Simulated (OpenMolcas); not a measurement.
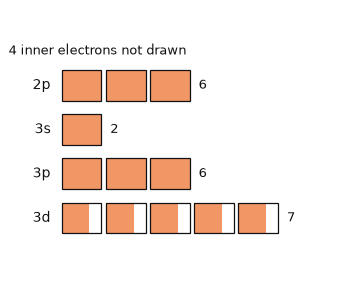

The outer shells of the leading configuration of the lowest level: a box for each of the 2l + 1 orbitals, shaded by the share of the shell that is filled, with the electron count at the right.

# Run report: Co²⁺, multiconfigurational calculation (part 1 of 2)

- system: Co²⁺, among 4 point charges of −1.5 e at 1.82 Å, square (D4h), whose field is part of the energies.
- method: state-averaged CASSCF, active space 7 electrons in the shell 3d, basis ANO-RCC-VDZP, DKH2 scalar Hamiltonian, spin-orbit coupling by RASSI with atomic mean-field integrals (OpenMolcas)

**Input**
```
&GATEWAY
Coord
1

Co 0.0 0.0 0.0
Basis=ANO-RCC-VDZP
Group=XYZ
NoMove
AngMom=0.0 0.0 0.0
AMFI
XField
2 Angstrom 0
1.820000 0.000000 0.000000 -1.500000
0.000000 1.820000 0.000000 -1.500000
&SEWARD
&RASSCF
FileOrb=start.orb
Symmetry=1
Spin=4
nActEl=7 0 0
Inactive=3 6
Ras2=5 0
CIRoot=10 10 1
SDav=10
CIMx=300
Iter=120 100
PrWF=0.3
OrbListing=Nothing
MaxOrb=0
>>> COPY $Project.JobIph JOB001
&RASSCF
FileOrb=start.orb
Symmetry=1
Spin=2
nActEl=7 0 0
Inactive=3 6
Ras2=5 0
CIRoot=40 40 1
SDav=40
CIMx=300
Iter=120 100
PrWF=0.3
OrbListing=Nothing
MaxOrb=0
>>> COPY $Project.JobIph JOB002
&RASSI
NrOfJobIphs=2 10 40
1 2 3 4 5 6 7 8 9 10
1 2 3 4 5 6 7 8 9 10 11 12 13 14 15 16 17 18 19 20 21 22 23 24 25 26 27
28 29 30 31 32 33 34 35 36 37 38 39 40
IphNames
JOB001
JOB002
EJob
SpinOrbit
DIPRint=1.0
SOCoupling=1000.0
Subsets=2
Property=9
'ANGMOM' 1 'ANGMOM' 2 'ANGMOM' 3 'MLTPL  1' 1 'MLTPL  1' 2 'MLTPL  1' 3
'AMFI' 1 'AMFI' 2 'AMFI' 3
SOProperty=3
'ANGMOM' 1 'ANGMOM' 2 'ANGMOM' 3
```

The file start.orb holds starting orbitals from an earlier step. A driver script formed the levels outside the program, from RASSI's spin-orbit matrix and the active-space energies, averaged over the components of each term or state.

Hardware: 1 thread of Arm Neoverse V1, 24 GiB of memory available, shared host.

Launched with:
```bash
OMP_NUM_THREADS=1 MOLCAS_MEM=1689 MOLCAS_PROJECT=a pymolcas a.inp > a.log  # once for each step of the input, in one work folder
```

**The program's output (extracts)**
```
--- SEWARD ---
Basis set label: CO.ANO-RCC...5S4P2D1F.

      Electronic valence basis set:
      ------------------
      Associated Effective Charge  27.000000 au
      Associated Actual Charge     27.000000 au
      Nuclear Model: Point charge

      Shell  nPrim  nBasis  Cartesian Spherical Contaminant
         s      21       5        X
         p      15       4        X
         d      10       2                 X
         f       6       1                 X
                  Relativistic Douglas-Kroll-Hess integrals:
                    - DKH order of Hamiltonian: 2
                    - DKH order of Properties : 0
                  Atomic mean-field integrals
--- RASSCF ---
Wave function specifications:
      -----------------------------

      Number of closed shell electrons          18
      Number of electrons in active shells       7
      Max number of holes in RAS1 space          0
      Max nr of electrons in RAS3 space          0
      Number of inactive orbitals                9
      Number of active orbitals                  5
      Number of secondary orbitals              20
      Spin quantum number                      1.5
      State symmetry                             1
Orbital specifications:
      -----------------------

      Symmetry species                           1   2
                                                ag  au
      Frozen orbitals                            0   0
      Inactive orbitals                          3   6
      Active orbitals                            5   0
      RAS1 orbitals                              0   0
      RAS2 orbitals                              5   0
      RAS3 orbitals                              0   0
      Secondary orbitals                         7  13
      Deleted orbitals                           0   0
      Number of basis functions                 15  19
      Number of CSFs                            10
      Number of root(s) required                10
      Iter CI   SX   CI       RASSCF       Energy    max ROT     max BLB   max BLB  Level Ln srch  Step   QN
          iter iter root      energy       change     param      element    value   shift minimum  type update
 Nr of preliminary CI iterations:   1
      Total energies have been shifted. Add                -1000.00 au
        1   1    7    0  -394.42348541    0.00E+00   9.66E-02    8  15 1  3.02E-01*  0.33   0.00    SX    NO
        2   1    7    0  -394.47446117   -5.10E-02* -4.89E-02    6  12 2  1.89E-01*  0.55   0.00    SX    NO
        3   1    7    0  -394.49229791   -1.78E-02* -2.55E-02    5  11 2 -9.06E-02*  0.40   0.00    SX    NO
        4   1    7    0  -394.49756215   -5.26E-03* -2.17E-02    6  12 2  5.61E-02*  0.48   0.00    SX    NO
        5   1    7    0  -394.49970050   -2.14E-03* -5.57E-03    5  11 2 -3.60E-02*  0.43   0.68    QN   YES
        6   1    6    0  -394.50074005   -1.04E-03*  9.92E-03    6   9 1 -9.02E-03*  0.45   1.24    QN   YES
        7   1    6    0  -394.50093879   -1.99E-04*  6.39E-03    6   9 1 -4.48E-03*  0.45   1.65    LS   YES
        8   1    6    0  -394.50097533   -3.65E-05* -2.25E-03    4  10 2  5.00E-03*  0.45   1.02    QN   YES
        9   1    6    0  -394.50099771   -2.24E-05*  7.43E-04    4  10 2  1.15E-03*  0.45   1.31    QN   YES
       10   1    5    0  -394.50099927   -1.57E-06* -2.23E-04    5  12 1  1.28E-04*  0.44   1.06    QN   YES
       11   1    5    0  -394.50099935   -7.61E-08* -1.97E-04    6  10 1  6.68E-05   0.44   1.88    LS   YES
       12   1    5    0  -394.50099937   -2.14E-08*  6.03E-05    8  15 1  8.77E-05   0.44   1.00    QN   YES
       13   1    4    0  -394.50099938   -1.08E-08* -5.93E-05    8  15 1  2.95E-05   0.44   1.55    QN   YES
       14   1    4    0  -394.50099939   -2.88E-09   1.52E-05    7  14 1 -1.15E-05   0.44   1.16    QN   YES
      Convergence after 14 iterations
       15   1    4    0  -394.50099939   -1.90E-10   1.52E-05    4  10 2  3.24E-06   0.44   1.16    QN   YES
      Natural orbitals and occupation numbers for root  1
      sym 1:   1.000000   1.929142   1.929142   1.070858   1.070858
      Natural orbitals and occupation numbers for root  2
      sym 1:   1.070858   1.000000   1.929142   1.929142   1.070858
      Natural orbitals and occupation numbers for root  3
      sym 1:   1.041173   1.958827   1.000000   1.958827   1.041173
::    RASSCF root number  1 Total energy:  -1394.55204687
::    RASSCF root number  2 Total energy:  -1394.55204687
::    RASSCF root number  3 Total energy:  -1394.55010437
::    RASSCF root number  4 Total energy:  -1394.53912742
::    RASSCF root number  5 Total energy:  -1394.51570049
::    RASSCF root number  6 Total energy:  -1394.50960700
::    RASSCF root number  7 Total energy:  -1394.50960700
::    RASSCF root number  8 Total energy:  -1394.45121819
::    RASSCF root number  9 Total energy:  -1394.45121819
::    RASSCF root number 10 Total energy:  -1394.37931746
--- RASSCF ---
Wave function specifications:
      -----------------------------

      Number of closed shell electrons          18
      Number of electrons in active shells       7
      Max number of holes in RAS1 space          0
      Max nr of electrons in RAS3 space          0
      Number of inactive orbitals                9
      Number of active orbitals                  5
      Number of secondary orbitals              20
      Spin quantum number                      0.5
      State symmetry                             1
Orbital specifications:
      -----------------------

      Symmetry species                           1   2
                                                ag  au
      Frozen orbitals                            0   0
      Inactive orbitals                          3   6
      Active orbitals                            5   0
      RAS1 orbitals                              0   0
      RAS2 orbitals                              5   0
      RAS3 orbitals                              0   0
      Secondary orbitals                         7  13
      Deleted orbitals                           0   0
      Number of basis functions                 15  19
      Number of CSFs                            40
      Number of root(s) required                40
      Iter CI   SX   CI       RASSCF       Energy    max ROT     max BLB   max BLB  Level Ln srch  Step   QN
          iter iter root      energy       change     param      element    value   shift minimum  type update
 Nr of preliminary CI iterations:   1
      Total energies have been shifted. Add                -1000.00 au
        1   1    7    0  -394.38050246    0.00E+00  -4.90E-03    5  12 1 -1.36E-02*  0.42   0.00    SX    NO
        2   1    7    0  -394.38078461   -2.82E-04*  2.16E-03    5  11 2 -1.47E-02*  0.40   0.00    SX    NO
        3   1    7    0  -394.38084406   -5.94E-05* -1.64E-03    4  12 2  6.13E-03*  0.41   0.00    SX    NO
        4   1    6    0  -394.38086623   -2.22E-05*  1.06E-03    5  11 2 -4.96E-03*  0.41   0.00    SX    NO
        5   1    6    0  -394.38087544   -9.21E-06*  4.11E-04    4  12 2  3.02E-03*  0.41   0.61    QN   YES
        6   1    5    0  -394.38088245   -7.01E-06*  1.29E-04    6   9 1 -1.43E-04*  0.41   1.01    QN   YES
        7   1    5    0  -394.38088251   -6.28E-08*  1.81E-04    6   9 1 -8.35E-05   0.41   2.41    LS   YES
        8   1    4    0  -394.38088255   -3.26E-08* -1.24E-05    5  12 1  4.72E-05   0.41   1.00    QN   YES
        9   1    4    0  -394.38088255   -3.77E-09   4.12E-06    4  11 1  7.16E-06   0.41   1.17    QN   YES
      Convergence after  9 iterations
       10   1    4    0  -394.38088255   -2.05E-10   4.12E-06    5  11 2  2.60E-06   0.41   1.17    QN   YES
      Natural orbitals and occupation numbers for root  1
      sym 1:   1.856101   1.115517   0.252817   1.794880   1.980685
      Natural orbitals and occupation numbers for root  2
      sym 1:   1.794880   1.856101   0.252817   1.980685   1.115517
      Natural orbitals and occupation numbers for root  3
      sym 1:   1.909204   1.909204   0.279167   1.831058   1.071366
::    RASSCF root number  1 Total energy:  -1394.47562795
::    RASSCF root number  2 Total energy:  -1394.47562795
::    RASSCF root number  3 Total energy:  -1394.47330193
::    RASSCF root number  4 Total energy:  -1394.46549297
::    RASSCF root number  5 Total energy:  -1394.46404052
::    RASSCF root number  6 Total energy:  -1394.46359390
::    RASSCF root number  7 Total energy:  -1394.46359390
::    RASSCF root number  8 Total energy:  -1394.45193738
::    RASSCF root number  9 Total energy:  -1394.44412007
::    RASSCF root number 10 Total energy:  -1394.44412007
::    RASSCF root number 11 Total energy:  -1394.44342980
::    RASSCF root number 12 Total energy:  -1394.43973506
::    RASSCF root number 13 Total energy:  -1394.43973506
::    RASSCF root number 14 Total energy:  -1394.43693061
::    RASSCF root number 15 Total energy:  -1394.42757068
::    RASSCF root number 16 Total energy:  -1394.42178162
::    RASSCF root number 17 Total energy:  -1394.41837314
::    RASSCF root number 18 Total energy:  -1394.41629798
::    RASSCF root number 19 Total energy:  -1394.41159495
::    RASSCF root number 20 Total energy:  -1394.41159495
::    RASSCF root number 21 Total energy:  -1394.41120193
::    RASSCF root number 22 Total energy:  -1394.39628244
::    RASSCF root number 23 Total energy:  -1394.39446196
::    RASSCF root number 24 Total energy:  -1394.39231858
::    RASSCF root number 25 Total energy:  -1394.39231858
::    RASSCF root number 26 Total energy:  -1394.38458379
::    RASSCF root number 27 Total energy:  -1394.38458379
::    RASSCF root number 28 Total energy:  -1394.38204246
::    RASSCF root number 29 Total energy:  -1394.33634646
::    RASSCF root number 30 Total energy:  -1394.33634646
```

(Continued in part 2.) Outcome of the run: converged.

Time and hardware: the OpenMolcas run behind this took 11 s (wall time) on one thread of Arm Neoverse V1. The machine was shared with other jobs.
